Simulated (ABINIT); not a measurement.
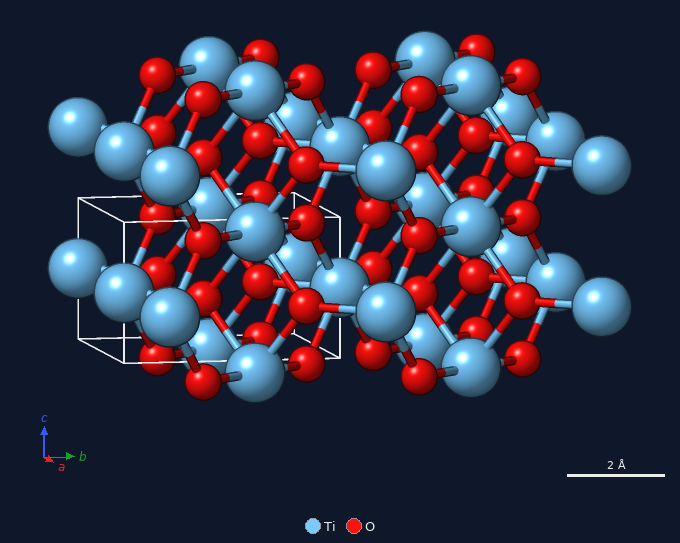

Figure 1. The input geometry (ball-and-stick view of the cell of the calculation, repeated 2 × 2 × 2, seen slightly off an axis). Near neighbours in the crystal (not all of them lie inside the picture): Ti has 6 O at 1.95 to 1.98 Å; O has 3 Ti at 1.95 to 1.98 Å.

# TiO$_{2}$: optical-spectrum calculation (part 1 of 2)

TiO$_{2}$ (6 atoms in the cell), computed with Kohn-Sham DFT of a periodic cell, LDA, PseudoDojo NC SR LDA v0.4.1 standard, no spin polarisation (ABINIT 10.8.3).

The structure derives from a Materials Project entry.

What the program printed:
```
.Version 10.8.3 of ABINIT
 DATASET    1 : space group P4_2/m n m (#136); Bravais tP (primitive tetrag.)
================================================================================
 Values of the parameters that define the memory need for DATASET  1.
     intxc =       0    ionmov =       0      iscf =       7    lmnmax =       6
     lnmax =       6     mgfft =      48  mpssoang =       3    mqgrid =    3001
     natom =       6  nloc_mem =       1    nspden =       1   nspinor =       1
    nsppol =       1      nsym =      16    n1xccc =    2501    ntypat =       2
    occopt =       1   xclevel =       1
       mpw =        4198          nfft =       69120          nkpt =          50
================================================================================
================================================================================

 DATASET    2 : space group P4_2/m n m (#136); Bravais tP (primitive tetrag.)
================================================================================
 Values of the parameters that define the memory need for DATASET  2.
     intxc =       0    ionmov =       0      iscf =      -2    lmnmax =       6
     lnmax =       6     mgfft =      48  mpssoang =       3    mqgrid =    3001
     natom =       6  nloc_mem =       1    nspden =       1   nspinor =       1
    nsppol =       1      nsym =      16    n1xccc =    2501    ntypat =       2
    occopt =       1   xclevel =       1
       mpw =        4198          nfft =       69120          nkpt =          50
================================================================================
================================================================================

 DATASET    3 : space group P4_2/m n m (#136); Bravais tP (primitive tetrag.)
================================================================================
 Values of the parameters that define the memory need for DATASET  3.
     intxc =       0    ionmov =       0      iscf =       7    lmnmax =       6
     lnmax =       6     mgfft =      48  mpssoang =       3    mqgrid =    3001
     natom =       6  nloc_mem =       1    nspden =       1   nspinor =       1
    nsppol =       1      nsym =      16    n1xccc =    2501    ntypat =       2
    occopt =       1   xclevel =       1
       mpw =        4198          nfft =       69120          nkpt =          50
================================================================================
================================================================================

--------------------------------------------------------------------------------
------------- Echo of variables that govern the present computation ------------
--------------------------------------------------------------------------------
 -outvars: echo values of preprocessed input variables --------
            acell      8.6924327600E+00  8.6924327600E+00  5.5921031727E+00 Bohr
              amu      4.78800000E+01  1.59994000E+01
           diemac      6.00000000E+00
             ecut      3.50000000E+01 Hartree
           getden1          0
           getden2          1
           getden3          0
           getwfk1          0
           getwfk2          0
           getwfk3          2
             iscf1          7
             iscf2         -2
             iscf3          7
              ixc           7
           jdtset        1    2    3
         kptrlatt        8    0    0      0    8    0      0    0   10
          kptrlen      5.59210317E+01
            natom           6
            nband1         24
            nband2         34
            nband3         30
           nbdbuf1          0
           nbdbuf2          4
           nbdbuf3          0
           ndtset           3
            ngfft          48      48      30
             nkpt          50
            nstep1         80
            nstep2        120
            nstep3         80
             nsym          16
           ntypat           2
        optdriver1          0
        optdriver2          0
        optdriver3          8
           prtden1          1
           prtden2          0
           prtden3          1
        prtebands           0
           prteig           0
           prtevk1          0
           prtevk2          0
           prtevk3          1
            prtwf1          0
            prtwf2          1
            prtwf3          1
           shiftk      5.00000000E-01  5.00000000E-01  5.00000000E-01
          spgroup         136
           tolvrs1     1.00000000E-12
           tolvrs2     0.00000000E+00
           tolvrs3     0.00000000E+00
           tolwfr1     0.00000000E+00
           tolwfr2     1.00000000E-12
           tolwfr3     0.00000000E+00
            typat      1  1  2  2  2  2
         wfk_task1          0
         wfk_task2          0
         wfk_task3          7
           xangst      0.0000000000E+00  0.0000000000E+00  1.4796067790E+00
                       2.2999186604E+00  2.2999186604E+00  0.0000000000E+00
                       1.3998285652E+00  1.3998285652E+00  1.4796067790E+00
                       9.0009009514E-01  3.6997472256E+00  0.0000000000E+00
                       3.6997472256E+00  9.0009009514E-01  0.0000000000E+00
                       3.2000087555E+00  3.2000087555E+00  1.4796067790E+00
            xcart      0.0000000000E+00  0.0000000000E+00  2.7960515864E+00
                       4.3462163800E+00  4.3462163800E+00  0.0000000000E+00
                       2.6452926115E+00  2.6452926115E+00  2.7960515864E+00
                       1.7009237685E+00  6.9915089915E+00  0.0000000000E+00
                       6.9915089915E+00  1.7009237685E+00  0.0000000000E+00
                       6.0471401485E+00  6.0471401485E+00  2.7960515864E+00
             xred      0.0000000000E+00  0.0000000000E+00  5.0000000000E-01
                       5.0000000000E-01  5.0000000000E-01  0.0000000000E+00
                       3.0432132000E-01  3.0432132000E-01  5.0000000000E-01
                       1.9567868000E-01  8.0432132000E-01  0.0000000000E+00
                       8.0432132000E-01  1.9567868000E-01  0.0000000000E+00
                       6.9567868000E-01  6.9567868000E-01  5.0000000000E-01
            znucl       22.00000    8.00000

================================================================================

 chkinp: Checking input parameters for consistency, jdtset=   1.

 chkinp: Checking input parameters for consistency, jdtset=   2.

 chkinp: Checking input parameters for consistency, jdtset=   3.

================================================================================
== DATASET  1 ==================================================================

--- !DatasetInfo
iteration_state: {dtset: 1, }
dimensions: {natom: 6, nkpt: 50, mband: 24, nsppol: 1, nspinor: 1, nspden: 1, mpw: 4198, }
cutoff_energies: {ecut:  35.0, pawecutdg:  -1.0, }
electrons: {nelect:   4.80000000E+01, charge:   0.00000000E+00, occopt:   1.00000000E+00, tsmear:   1.00000000E-02, }
meta: {optdriver: 0, ionmov: 0, optcell: 0, iscf: 7, paral_kgb: 0, }
...

 Exchange-correlation functional for the present dataset will be:
  LDA: Perdew-Wang 92 LSD fit to Ceperley-Alder data - ixc=7
  J.P.Perdew and Y.Wang, PRB 45, 13244 (1992)

 Real(R)+Recip(G) space primitive vectors, cartesian coordinates (Bohr,Bohr^-1):
 R(1)=  8.6924328  0.0000000  0.0000000  G(1)=  0.1150426  0.0000000  0.0000000
 R(2)=  0.0000000  8.6924328  0.0000000  G(2)=  0.0000000  0.1150426  0.0000000
 R(3)=  0.0000000  0.0000000  5.5921032  G(3)=  0.0000000  0.0000000  0.1788236
 Unit cell volume ucvol=  4.2253030E+02 bohr^3
 Angles (23,13,12)=  9.00000000E+01  9.00000000E+01  9.00000000E+01 degrees

 getcut: wavevector=  0.0000  0.0000  0.0000  ngfft=  48  48  30
         ecut(hartree)=     35.000   => boxcut(ratio)=   2.01441

--- Pseudopotential description ------------------------------------------------
- pspini: atom type   1  psp file is ./Ti.upf
  22.00000  12.00000  180309                  znucl, zion, pspdat
12 -1012 2 -1 1568                            pspcod,pspxc,lmax,lloc,mmax
     nproj     2     2     2

- pspini: atom type   2  psp file is ./O.upf
   8.00000   6.00000  201201                  znucl, zion, pspdat
12 -1012 2 -1 926                             pspcod,pspxc,lmax,lloc,mmax
     nproj     2     2     1

   2.62990117E+03                                ecore*ucvol(ha*bohr**3)
--------------------------------------------------------------------------------

================================================================================

--- !BeginCycle
iteration_state: {dtset: 1, }
solver: {iscf: 7, nstep: 80, nline: 4, wfoptalg: 0, }
tolerances: {tolvrs: 1.00E-12, }
...

     iter   Etot(hartree)      deltaE(h)  residm     vres2
 ETOT  1  -184.24283140875    -1.842E+02 2.638E-01 1.473E+03
 ETOT  2  -177.41814281335     6.825E+00 4.159E-02 1.803E+04
 ETOT  3  -184.95089504880    -7.533E+00 9.628E-02 2.733E+02
 ETOT  4  -184.99196496220    -4.107E-02 5.373E-02 2.897E+02
 ETOT  5  -185.05768169633    -6.572E-02 2.371E-03 1.069E+02
 ETOT  6  -185.08776280510    -3.008E-02 1.188E-03 1.494E+01
 ETOT  7  -185.09321638601    -5.454E-03 1.807E-04 2.537E-01
 ETOT  8  -185.09349607485    -2.797E-04 7.762E-05 3.807E-03
 ETOT  9  -185.09350368233    -7.607E-06 9.680E-06 1.395E-02
 ETOT 10  -185.09351326939    -9.587E-06 6.419E-06 1.573E-06
 ETOT 11  -185.09351401032    -7.409E-07 1.385E-06 2.864E-05
 ETOT 12  -185.09351420819    -1.979E-07 5.507E-07 7.623E-06
 ETOT 13  -185.09351427026    -6.207E-08 2.033E-07 7.107E-07
 ETOT 14  -185.09351428845    -1.819E-08 8.148E-08 2.305E-07
 ETOT 15  -185.09351429449    -6.031E-09 3.095E-08 6.051E-08
 ETOT 16  -185.09351429643    -1.940E-09 1.250E-08 7.653E-08
 ETOT 17  -185.09351429714    -7.146E-10 4.874E-09 1.883E-08
 ETOT 18  -185.09351429739    -2.451E-10 1.981E-09 5.185E-09
 ETOT 19  -185.09351429747    -8.703E-11 7.882E-10 1.729E-09
 ETOT 20  -185.09351429751    -3.467E-11 3.217E-10 1.600E-10
 ETOT 21  -185.09351429752    -1.381E-11 1.302E-10 1.294E-11
 ETOT 22  -185.09351429752    -3.070E-12 5.324E-11 1.252E-11
 ETOT 23  -185.09351429753    -6.025E-12 2.186E-11 3.052E-12
 ETOT 24  -185.09351429752     9.180E-12 8.939E-12 4.483E-12
 ETOT 25  -185.09351429753    -9.152E-12 3.712E-12 5.929E-12
 ETOT 26  -185.09351429752     6.906E-12 1.516E-12 1.713E-11
 ETOT 27  -185.09351429753    -4.462E-12 6.351E-13 1.952E-11
 ETOT 28  -185.09351429753    -1.592E-12 2.586E-13 1.877E-11
 ETOT 29  -185.09351429753     9.663E-13 1.092E-13 2.079E-11
 ETOT 30  -185.09351429753     1.165E-12 4.434E-14 1.264E-11
 ETOT 31  -185.09351429752     8.271E-12 1.878E-14 5.581E-12
 ETOT 32  -185.09351429753    -6.622E-12 7.746E-15 1.637E-13

 At SCF step   32       vres2   =  1.64E-13 < tolvrs=  1.00E-12 =>converged.

 Cartesian components of stress tensor (hartree/bohr^3)
  sigma(1 1)=  3.59123676E-04  sigma(3 2)=  0.00000000E+00
  sigma(2 2)=  3.59123676E-04  sigma(3 1)=  0.00000000E+00
  sigma(3 3)=  4.59969686E-04  sigma(2 1)=  0.00000000E+00

--- !ResultsGS
iteration_state: {dtset: 1, }
comment   : Summary of ground state results
lattice_vectors:
- [  8.6924328,   0.0000000,   0.0000000, ]
- [  0.0000000,   8.6924328,   0.0000000, ]
- [  0.0000000,   0.0000000,   5.5921032, ]
lattice_lengths: [   8.69243,    8.69243,    5.59210, ]
lattice_angles: [ 90.000,  90.000,  90.000, ] # degrees, (23, 13, 12)
lattice_volume:   4.2253030E+02
convergence: {deltae: -6.622E-12, res2:  1.637E-13, residm:  7.746E-15, diffor: null, }
etotal    :  -1.85093514E+02
entropy   :   0.00000000E+00
fermie    :   1.90271541E-01
cartesian_stress_tensor: # hartree/bohr^3
- [  3.59123676E-04,   0.00000000E+00,   0.00000000E+00, ]
- [  0.00000000E+00,   3.59123676E-04,   0.00000000E+00, ]
- [  0.00000000E+00,   0.00000000E+00,   4.59969686E-04, ]
pressure_GPa:  -1.1555E+01
xred      :
- [  0.0000E+00,   0.0000E+00,   5.0000E-01, Ti]
- [  5.0000E-01,   5.0000E-01,   0.0000E+00, Ti]
- [  3.0432E-01,   3.0432E-01,   5.0000E-01,  O]
- [  1.9568E-01,   8.0432E-01,   0.0000E+00,  O]
- [  8.0432E-01,   1.9568E-01,   0.0000E+00,  O]
- [  6.9568E-01,   6.9568E-01,   5.0000E-01,  O]
cartesian_forces: # hartree/bohr
- [ -3.61400724E-20,  -3.61400724E-20,  -0.00000000E+00, ]
- [ -3.61400724E-20,  -3.61400724E-20,  -0.00000000E+00, ]
- [  1.92815170E-03,   1.92815170E-03,  -0.00000000E+00, ]
- [ -1.92815170E-03,   1.92815170E-03,  -0.00000000E+00, ]
- [  1.92815170E-03,  -1.92815170E-03,  -0.00000000E+00, ]
- [ -1.92815170E-03,  -1.92815170E-03,  -0.00000000E+00, ]
force_length_stats: {min:   5.11097806E-20, max:   2.72681828E-03, mean:   1.81787885E-03, }
...

 Integrated electronic density in atomic spheres:
 ------------------------------------------------
 Atom  Sphere_radius  Integrated_density
    1        2.00000          9.40770944
    2        2.00000          9.40770944
    3        2.00000          6.25615099
    4        2.00000          6.25615099
    5        2.00000          6.25615099
    6        2.00000          6.25615099
================================================================================

 ----iterations are completed or convergence reached----
```
